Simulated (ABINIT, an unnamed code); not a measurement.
**AlBiO3 (R3c): one start, several treatments of the self-energy**

Wanted: the gap of AlBiO3 (R3c) under several approximations, with cost.

Method: LDA and many-body steps on it, plane waves, in ABINIT 10.8.3.

**1. The structure**

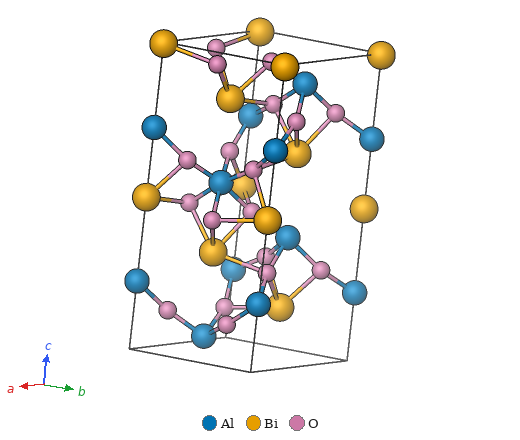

Start, viewed from a free direction; aluminium blue, bismuth orange, oxygen pink. This picture shows the conventional cell, with its axes. Bonds to atoms that aren't drawn are left out. Some periodic images of atoms are drawn too.

The cell and positions are those that the Materials Project relaxed with its own functionals (PBE, PBE+U or r2SCAN), kept fixed. Spin-orbit coupling is left out unless a step names it.

**2. Empty states on the mesh, 2×2×2 mesh, 250 bands**

This step: ABINIT 10.8.3; DFT, LDA, plane waves, norm-conserving pseudopotentials.

The sums over transitions need many empty states on a uniform mesh; this step solves for them.

Contents of run.abi:

```
acell 3*1.0 Angstrom
rprim 
  2.707567034593 1.563214556293 4.476274562592
  -2.707567034593 1.563214556293 4.476274562592
  0.000000000000 -3.126429112520 4.476274562616
ntypat 3
znucl 13 83 8
natom 10
typat 1 1 2 2 3 3 3 3 3 3
xred 
  0.278610000000 0.278610000000 0.278610000000
  0.778610000000 0.778610000000 0.778610000000
  0.005585000000 0.005585000000 0.005585000000
  0.505585000000 0.505585000000 0.505585000000
  0.549875000000 0.084381000000 0.985051000000
  0.049875000000 0.485051000000 0.584381000000
  0.985051000000 0.549875000000 0.084381000000
  0.485051000000 0.584381000000 0.049875000000
  0.584381000000 0.049875000000 0.485051000000
  0.084381000000 0.985051000000 0.549875000000
pp_dirpath "pseudos"
pseudos "Al.upf, Bi.upf, O.upf"
ecut 42
ngkpt 2 2 2
nshiftk 1
shiftk 0 0 0
kptopt 1
chksymbreak 0
iscf -2
irdden 1
istwfk *1
nband 250
nbdbuf 22
tolwfr 1e-09
nstep 60
prtvol 0
indata_prefix "in"
outdata_prefix "out"
tmpdata_prefix "tmp"
```

Started as:

```console
> OMP_NUM_THREADS=1 mpirun -n 4 abinit run.abi > log
```

Numbers of over 12 decimals in the logs are rounded to 6 here.

What it wrote:

```text
.Version 10.8.3 of ABINIT. v10.8.2 released Aug 2026.

 Symmetries : space group R3 c (#161); Bravais hR (rhombohedral)
[... echo of the input left out ...]
== DATASET  1 ==================================================================
-   mpi_nproc: 4, omp_nthreads: 1 (-1 if OMP is not activated)

--- !DatasetInfo
iteration_state: {dtset: 1, }
dimensions: {natom: 10, nkpt: 4, mband: 250, nsppol: 1, nspinor: 1, nspden: 1, mpw: 9984, }
cutoff_energies: {ecut:  42.0, pawecutdg:  -1.0, }
[...]
2.94009    2.94009    2.96502    2.97120    2.97120    2.98115    3.01255    3.01255
   3.02429    3.05985    3.05991    3.06886    3.07610    3.08642    3.08740    3.10545
   3.10754    3.11941
 prteigrs : prtvol=0 or 1, do not print more k-points.

== END DATASET(S) ==============================================================
================================================================================

 -outvars: echo values of variables after computation  --------
            nband         250
             nkpt           4
          spgroup         161
 [... the other variables as echoed above ...]

 Calculation completed.
```

Wall time 2.3 min (4 MPI ranks of Arm Neoverse V1, shared host); peak memory 0.53 GiB.

Numbers from this step:

```yaml
gap: 2.979 eV
k_of_the_valence_top: 0.5, 0.5, 0
k_of_the_conduction_bottom: 0.5, 0.5, 0
least_direct_gap: 2.979 eV
k_points_computed: 4
lowest_point_of_the_top_converged_band_above_the_valence_top: 69.3371 eV
```

On this mesh the gap is 2.979 eV.

The density comes from a self-consistent run that is not shown.

**3. Screening, 2×2×2 mesh, 119 bands, screening to 114.3 eV**

The RPA dielectric matrix is built and inverted for each q.

This step: RPA screening on LDA, plane waves, norm-conserving pseudopotentials.

Changes to run.abi since step 2:

```diff
@@ -28,10 +28,11 @@
 chksymbreak 0
-iscf -2
-irdden 1
 istwfk *1
-nband 250
-nbdbuf 22
-tolwfr 1e-09
-nstep 60
-prtvol 0
+occopt 1
+irdwfk 1
+optdriver 3
+nband 119
+ecuteps 4.2
+inclvkb 2
+awtr 1
+symchi 1
 indata_prefix "in"
```

What it wrote:

```text
.Version 10.8.3 of ABINIT. v10.8.2 released Aug 2026.

 Symmetries : space group R3 c (#161); Bravais hR (rhombohedral)
[... echo of the input left out ...]
== DATASET  1 ==================================================================
-   mpi_nproc: 4, omp_nthreads: 1 (-1 if OMP is not activated)

--- !DatasetInfo
iteration_state: {dtset: 1, }
dimensions: {natom: 10, nkpt: 4, mband: 119, nsppol: 1, nspinor: 1, nspden: 1, mpw: 9984, }
cutoff_energies: {ecut:  42.0, pawecutdg:  -1.0, }
electrons: {nelect:   8.80000000E+01, charge:   0.00000000E+00, occopt:   1.00000000E+00, tsmear:   1.00000000E-02, }

 SCREENING: Calculation of the susceptibility and dielectric matrices

 Based on a program developped by R.W. Godby, V. Olevano, G. Onida, and L. Reining.
 Incorporated in ABINIT by V. Olevano, G.-M. Rignanese, and M. Torrent.
.Using double precision arithmetic ; gwpc =  8

[... cell and pseudopotentials left out ...]
--------------------------------------------------------------------------------

 ==== K-mesh for the wavefunctions ====
 Number of points in the irreducible wedge :     4
[... list of points left out ...]
 Together with  6 symmetry operations and time-reversal symmetry
 yields     8 points in the full Brillouin Zone.

 ==== Q-mesh for the screening function ====
 Number of points in the irreducible wedge :     4
[... list of points left out ...]
 Together with  6 symmetry operations and time-reversal symmetry
 yields     8 points in the full Brillouin Zone.

 setmesh: FFT mesh size selected  =    40x   40x   40
          total number of points  =        64000

 vcoul_init : cutoff-mode = AUXILIARY_FUNCTION
 q-points for optical limit:   1
     1)      0.000010    0.000020    0.000030

- screening: taking advantage of time-reversal symmetry
- Maximum band index for partially occupied states nbvw = 44
- Remaining bands to be divided among processors   nbcw = 75
- Number of bands treated by each node ~18

 Number of electrons calculated from density =   88.0000; Expected =   88.0000
 average of density, n =  0.114715
 r_s =    1.2767
 omega_plasma =   32.6712 [eV]

 calculating chi0 at frequencies [eV] :
  1    0.000000E+00    0.000000E+00
  2    0.000000E+00    3.267125E+01

--------------------------------------------------------------------------------
  q-point number  1        q = ( 0.000000, 0.000000, 0.000000) [r.l.u.]
--------------------------------------------------------------------------------
[... chi0 elements left out ...]
 For q-point:  0.000010 0.000020 0.000030
  dielectric constant =   7.6080
  dielectric constant without local fields =   8.4436

  Average fulfillment of the sum rule on Im[epsilon] for q-point    1 :     40.56  [%]
[... wings left out ...]
  q-point number  2        q = ( 0.500000, 0.000000, 0.000000) [r.l.u.]
--------------------------------------------------------------------------------
[... chi0 elements left out ...]
  Average fulfillment of the sum rule on Im[epsilon] for q-point    2 :     48.55  [%]

 [... 2 further q-points ...]
```

It took 61 s on 4 MPI ranks; peak memory 1.8 GiB.

Numbers from this step:

- ε∞ with local fields, on this mesh, along the program's q direction: 7.608
- the same without local fields: 8.444
- plasma frequency: 32.67 eV
- plane waves in the screening matrix: 331

Local fields lower ε∞ by 10 %. On a Γ-centred mesh this coarse the value itself is usually too large, while a short band sum pulls it down.

**4. G0W0, Godby-Needs plasmon pole**

The self-energy is evaluated for the states that the input lists, and the levels follow from it, in one-shot runs by the linearised quasiparticle equation.

This step: G0W0 on LDA, plane waves, norm-conserving pseudopotentials.

Changes to run.abi since step 3:

```diff
@@ -31,8 +31,17 @@
 irdwfk 1
-optdriver 3
+optdriver 4
 nband 119
+gwcalctyp 0
+ecutsigx 42
+symsigma 1
+nkptgw 2
+kptgw 
+  0.5000000000 0.5000000000 0.0000000000
+  0.0000000000 0.0000000000 0.0000000000
+bdgw 
+  43 46
+  42 46
 ecuteps 4.2
-inclvkb 2
-awtr 1
-symchi 1
+irdscr 1
+ppmodel 1
 indata_prefix "in"
```

What it wrote:

```text
.Version 10.8.3 of ABINIT. v10.8.2 released Aug 2026.

 Symmetries : space group R3 c (#161); Bravais hR (rhombohedral)
[... echo of the input left out ...]
== DATASET  1 ==================================================================
-   mpi_nproc: 4, omp_nthreads: 1 (-1 if OMP is not activated)

--- !DatasetInfo
iteration_state: {dtset: 1, }
dimensions: {natom: 10, nkpt: 4, mband: 119, nsppol: 1, nspinor: 1, nspden: 1, mpw: 9984, }
cutoff_energies: {ecut:  42.0, pawecutdg:  -1.0, }
electrons: {nelect:   8.80000000E+01, charge:   0.00000000E+00, occopt:   1.00000000E+00, tsmear:   1.00000000E-02, }

 SIGMA: Calculation of the GW corrections

 Based on a program developped by R.W. Godby, V. Olevano, G. Onida, and L. Reining.
 Incorporated in ABINIT by V. Olevano, G.-M. Rignanese, and M. Torrent.
.Using double precision arithmetic ; gwpc =  8

[... cell and pseudopotentials left out ...]
--------------------------------------------------------------------------------

 ==== K-mesh for the wavefunctions ====
 Number of points in the irreducible wedge :     4
[... list of points left out ...]
 Together with  6 symmetry operations and time-reversal symmetry
 yields     8 points in the full Brillouin Zone.

 ==== Q-mesh for screening function ====
 Number of points in the irreducible wedge :     4
[... list of points left out ...]
 Together with  6 symmetry operations and time-reversal symmetry
 yields     8 points in the full Brillouin Zone.

 vcoul_init : cutoff-mode = AUXILIARY_FUNCTION
 q-points for optical limit:   1
     1)      0.000010    0.000020    0.000030
 setmesh: FFT mesh size selected  =    64x   64x   64
          total number of points  =       262144

 Number of electrons calculated from density =   88.0000; Expected =   88.0000
 average of density, n =  0.114715
 r_s =    1.2767
 omega_plasma =   32.6712 [eV]

 === KS Band Gaps ===
  >>>> For spin  1
   Minimum direct gap =   2.9794 [eV], located at k-point      :   0.5000  0.5000  0.0000
   Fundamental gap    =   2.9794 [eV], Top of valence bands at :   0.5000  0.5000  0.0000
                                       Bottom of conduction at :   0.5000  0.5000  0.0000
 SIGMA fundamental parameters:
 PLASMON POLE MODEL  1
 number of plane-waves for SigmaX                 9913
 number of plane-waves for SigmaC and W            331
 number of plane-waves for wavefunctions          9913
 number of bands                                   119
 number of independent spin polarizations            1
 number of spinorial components                      1
 number of k-points in IBZ                           4
 number of q-points in IBZ                           4
 number of symmetry operations                       6
 number of k-points in BZ                            8
 number of q-points in BZ                            8
 number of frequencies for dSigma/dE                 9
 frequency step for dSigma/dE [eV]                0.25
 number of omega for Sigma on real axis              0
 max omega for Sigma on real axis  [eV]           0.00
 zcut for avoiding poles [eV]                     0.10

 EPSILON^-1 parameters (SCR file):
 dimension of the eps^-1 matrix on file            331
 dimension of the eps^-1 matrix used               331
 number of plane-waves for wavefunctions          9913
 number of bands                                   119
 number of q-points in IBZ                           4
 number of frequencies                               2
 number of real frequencies                          1
 number of imag frequencies                          1

 matrix elements of self-energy operator (all in [eV])

 Perturbative Calculation

--- !SelfEnergy_ee
iteration_state: {dtset: 1, }
kpoint     : [   0.500,    0.500,    0.000, ]
spin       : 1
KS_gap     :    2.979
QP_gap     :    3.944
Delta_QP_KS:    0.964
data: !SigmaeeData |
     Band     E0 <VxcDFT>   SigX SigC(E0)      Z dSigC/dE  Sig(E)    E-E0       E
       43   7.073 -19.255 -23.644   4.850   0.786  -0.272 -18.893   0.362   7.436
       44   7.675 -19.286 -22.774   4.109   0.796  -0.256 -18.792   0.494   8.169
       45  10.654 -14.413 -10.190  -2.480   0.837  -0.195 -12.954   1.459  12.113
       46  12.364 -13.689  -8.621  -3.051   0.842  -0.188 -11.990   1.698  14.062

--- !SelfEnergy_ee
iteration_state: {dtset: 1, }
kpoint     : [   0.000,    0.000,    0.000, ]
spin       : 1
KS_gap     :    6.254
QP_gap     :    7.795
Delta_QP_KS:    1.541
data: !SigmaeeData |
     Band     E0 <VxcDFT>   SigX SigC(E0)      Z dSigC/dE  Sig(E)    E-E0       E
       42   7.407 -19.937 -24.560   5.105   0.783  -0.278 -19.560   0.377   7.784
       43   7.407 -19.937 -24.560   5.105   0.783  -0.278 -19.560   0.377   7.784
       44   7.558 -19.529 -23.909   4.870   0.785  -0.274 -19.145   0.385   7.943
       45  13.812 -15.512 -10.176  -3.016   0.830  -0.205 -13.586   1.926  15.738
       46  13.812 -15.512 -10.176  -3.016   0.830  -0.205 -13.586   1.926  15.738

== END DATASET(S) ==============================================================
================================================================================

 -outvars: echo values of variables after computation  --------
           etotal      0.0000000000E+00
            nband         119
             nkpt           4
          spgroup         161
 [... the other variables as echoed above ...]

 Calculation completed.
```

Run time: 13 s. Hardware: 4 MPI ranks; peak memory 1.4 GiB; 51 s of CPU time.

Numbers from this step:

```yaml
g0w0_gap_on_the_points_computed: 3.944 eV
starting_gap_on_the_mesh: 2.979 eV
k_of_the_valence_top: 0.5, 0.5, 0
k_of_the_conduction_bottom: 0.5, 0.5, 0
z_at_the_valence_top: 0.796
z_at_the_conduction_bottom: 0.837
least_direct_g0w0_gap_on_the_computed_points: 3.944 eV
```

The gap on the mesh goes from 2.98 eV to 3.94 eV, a correction of +0.96 eV.

**5. G0W0, Hybertsen-Louie plasmon pole**

Changes to run.abi since step 4:

```diff
@@ -45,3 +45,3 @@
 irdscr 1
-ppmodel 1
+ppmodel 2
 indata_prefix "in"
```

What it wrote:

```text
.Version 10.8.3 of ABINIT. v10.8.2 released Aug 2026.

 Symmetries : space group R3 c (#161); Bravais hR (rhombohedral)
[... echo of the input left out ...]
== DATASET  1 ==================================================================
-   mpi_nproc: 4, omp_nthreads: 1 (-1 if OMP is not activated)

--- !DatasetInfo
iteration_state: {dtset: 1, }
dimensions: {natom: 10, nkpt: 4, mband: 119, nsppol: 1, nspinor: 1, nspden: 1, mpw: 9984, }
cutoff_energies: {ecut:  42.0, pawecutdg:  -1.0, }
electrons: {nelect:   8.80000000E+01, charge:   0.00000000E+00, occopt:   1.00000000E+00, tsmear:   1.00000000E-02, }

 SIGMA: Calculation of the GW corrections

 Based on a program developped by R.W. Godby, V. Olevano, G. Onida, and L. Reining.
 Incorporated in ABINIT by V. Olevano, G.-M. Rignanese, and M. Torrent.
.Using double precision arithmetic ; gwpc =  8

[... cell and pseudopotentials left out ...]
--------------------------------------------------------------------------------

 ==== K-mesh for the wavefunctions ====
 Number of points in the irreducible wedge :     4
[... list of points left out ...]
 Together with  6 symmetry operations and time-reversal symmetry
 yields     8 points in the full Brillouin Zone.

 ==== Q-mesh for screening function ====
 Number of points in the irreducible wedge :     4
[... list of points left out ...]
 Together with  6 symmetry operations and time-reversal symmetry
 yields     8 points in the full Brillouin Zone.

 vcoul_init : cutoff-mode = AUXILIARY_FUNCTION
 q-points for optical limit:   1
     1)      0.000010    0.000020    0.000030
 setmesh: FFT mesh size selected  =    64x   64x   64
          total number of points  =       262144

 Number of electrons calculated from density =   88.0000; Expected =   88.0000
[...]
number of omega for Sigma on real axis              0
 max omega for Sigma on real axis  [eV]           0.00
 zcut for avoiding poles [eV]                     0.10

 EPSILON^-1 parameters (SCR file):
 dimension of the eps^-1 matrix on file            331
 dimension of the eps^-1 matrix used               331
 number of plane-waves for wavefunctions          9913
 number of bands                                   119
 number of q-points in IBZ                           4
 number of frequencies                               2
 number of real frequencies                          1
 number of imag frequencies                          1

 matrix elements of self-energy operator (all in [eV])

 Perturbative Calculation

--- !SelfEnergy_ee
iteration_state: {dtset: 1, }
kpoint     : [   0.500,    0.500,    0.000, ]
spin       : 1
KS_gap     :    2.979
QP_gap     :    4.079
Delta_QP_KS:    1.099
data: !SigmaeeData |
     Band     E0 <VxcDFT>   SigX SigC(E0)      Z dSigC/dE  Sig(E)    E-E0       E
       43   7.073 -19.255 -23.644   4.505   0.863  -0.158 -19.156   0.100   7.173
       44   7.675 -19.286 -22.774   3.813   0.867  -0.153 -19.005   0.282   7.956
       45  10.654 -14.413 -10.190  -2.663   0.885  -0.130 -13.032   1.381  12.035
[...]
--- !SelfEnergy_ee
iteration_state: {dtset: 1, }
kpoint     : [   0.000,    0.000,    0.000, ]
spin       : 1
KS_gap     :    6.254
QP_gap     :    8.118
Delta_QP_KS:    1.864
data: !SigmaeeData |
     Band     E0 <VxcDFT>   SigX SigC(E0)      Z dSigC/dE  Sig(E)    E-E0       E
[...]
45  13.812 -15.512 -10.176  -3.067   0.883  -0.132 -13.508   2.004  15.816
       46  13.812 -15.512 -10.176  -3.067   0.883  -0.132 -13.508   2.004  15.816

== END DATASET(S) ==============================================================
================================================================================

 -outvars: echo values of variables after computation  --------
           etotal      0.0000000000E+00
            nband         119
             nkpt           4
          spgroup         161
 [... the other variables as echoed above ...]

 Calculation completed.
```

It took 13 s on 4 MPI ranks; peak memory 1.4 GiB.

Numbers from this step:

```yaml
g0w0_gap_on_the_points_computed: 4.079 eV
starting_gap_on_the_mesh: 2.979 eV
k_of_the_valence_top: 0.5, 0.5, 0
k_of_the_conduction_bottom: 0.5, 0.5, 0
z_at_the_valence_top: 0.867
z_at_the_conduction_bottom: 0.885
least_direct_g0w0_gap_on_the_computed_points: 4.079 eV
```

Against G0W0 in ABINIT (2×2×2 mesh, 119 bands, screening to 114.3 eV, Godby-Needs plasmon pole), the gap moves by +0.135 eV.

(Part 1 of 2 ends here.)

[Paths, hosts, dates, memory and timing lines, banners, echoed tables and standing remarks are left out of the program output.]

[Logs are printed without paths, hosts, clocks, repeated set-up lines and the standing remarks that a program may print on its own settings, such as how far it seeks lower states.]

[Runs of the session that timed out or met a known fault of the program may be left out.]

[Hosts, paths, dates, database ids (printed as entryN), source tags and the programs' standing remarks are cut or masked in the printed files.]

[G0W0 gaps are taken among the corrected bands and points alone; a level outside them can change the order at an edge.]

[Where the unnamed code stands beside ABINIT at settings called matched, ABINIT's density can come from a denser mesh and the files from another edition; pairs whose starting gaps differed by over 0.03 eV were left out, so agreement reads better than it is.]
